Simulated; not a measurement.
# SmMg3Al: from a guess to a relaxed structure

Aim: relax a trial structure of SmMg3Al and see where it ends.

Program: an electronic-structure code. Level of theory: DFT PBE, scalar-relativistic, plane waves, PAW; 4f electrons in the core of a trivalent norm-conserving potential. These are calculated values, not measurements.

1 further run of the same task is left out (it didn't finish).

## (1) Starting point

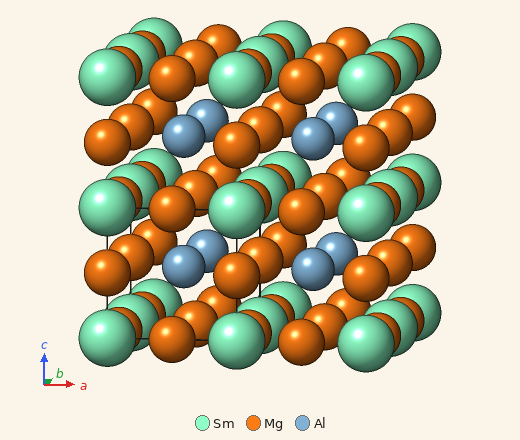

Start, viewed slightly off an axis; samarium green, magnesium orange, aluminium light blue. 2×2×2 cells are drawn. Atoms on the faces are drawn again on the opposite ones.

As a file:

```xyz
5
Lattice="4.3046 0.0000 0.0000 0.0000 4.3046 0.0000 0.0000 0.0000 4.3046" Properties=species:S:1:pos:R:3 pbc="T T T"
Sm    0.0000    0.0000    0.0000
Mg    0.0000    0.0000    2.1523
Mg    2.1523    0.0000    0.0000
Mg    0.0000    2.1523    0.0000
Al    2.1523    2.1523    2.1523
```

Recipe of the guess: species swapped into a database cell of CsPdCl3 (Pm-3m, No. 221), with Al on the Cs sites, Sm on the Pd sites and Mg on the Cl sites. Lengths come from tabulated atomic sizes and are only a guess.

## (2) Probe: one point on a coarse mesh

input.yaml

```yaml
crystal:
  lattice:
    - [4.3045624, 0.0, 0.0]
    - [0.0, 4.3045624, 0.0]
    - [0.0, 0.0, 4.3045624]
  atoms:
    - { symbol: Sm, position: [0.0, 0.0, 0.0] }
    - { symbol: Mg, position: [0.0, 0.0, 0.5] }
    - { symbol: Mg, position: [0.5, 0.0, 0.0] }
    - { symbol: Mg, position: [0.0, 0.5, 0.0] }
    - { symbol: Al, position: [0.5, 0.5, 0.5] }
basis:
  ecutwfc: 690
kpoints:
  mp_grid: { grid: [4, 4, 4] }
hamiltonian:
  xc: pbe
  pseudopotentials:
    kind: paw
    paw: { Sm: "pseudopotentials/pbe/nc/lanthanide_3plus/Sm.nc.paw" }
scf:
  occupations: { method: gaussian, width: 0.1 }
  lower_state_search: "off"
output:
  forces: true
  stress: true
  eigenvalues: true
```

Run with:

```sh
$ dft run input.yaml --threads 1 --pin off --max-ram 2560MiB --backend cpu --events-out ev --progress --plain --runs-dir out
```

The program printed (excerpt; [...] marks lines left out):

```text
[...]
SCF converged after 8 iterations
Free energy (F): -7383.539942 eV
[...]
E sigma→0 (E₀):  -7383.530003 eV
Entropy (-TS):   -0.019878 eV (-3.976 meV/atom)
Fermi energy:    11.270508 eV
[...]
--- Forces (eV/Å), atoms counted from 1 ---
  atom   1  Sm     0.00000000     0.00000000     0.00000000
  atom   2  Mg     0.00000000     0.00000000     0.00000000
  atom   3  Mg     0.00000000    -0.00000000     0.00000000
  atom   4  Mg     0.00000000     0.00000000     0.00000000
  atom   5  Al     0.00000000    -0.00000000    -0.00000000
[...]
--- Stress (GPa, compression-positive) ---
       54.721174       0.000000       0.000000
        0.000000      54.721174      -0.000000
        0.000000      -0.000000      54.721174
  P = ⅓ Tr σ = 54.7212 GPa (547.212 kbar)
--- Band table (eV; the first three rows and the last of 10) ---
  k-point 0: bands = ["-64.7709", "-64.7609", "-64.7609", "-31.9457", "-31.9457", "-31.9457", "-31.3600", "-31.3600", "-31.3600", "-31.3531", "-31.3531", "-31.3531", "-29.7027", "-9.5191", "-9.5191", "-9.5191", "3.4985", "9.4778", "9.4778", "11.2650", "11.2650", "11.2650", "11.2762", [...]
[...]
```

Run time: 8.6 s. Hardware: 1 thread of AMD EPYC (Zen 3), shared host; peak memory 0.37 GiB.

From the probe: pressure 54.7 GPa, largest force 0.00 eV/Å, gap on this mesh none (metal). A cheap, loose relaxation comes first.

[end of part 1 of 3]
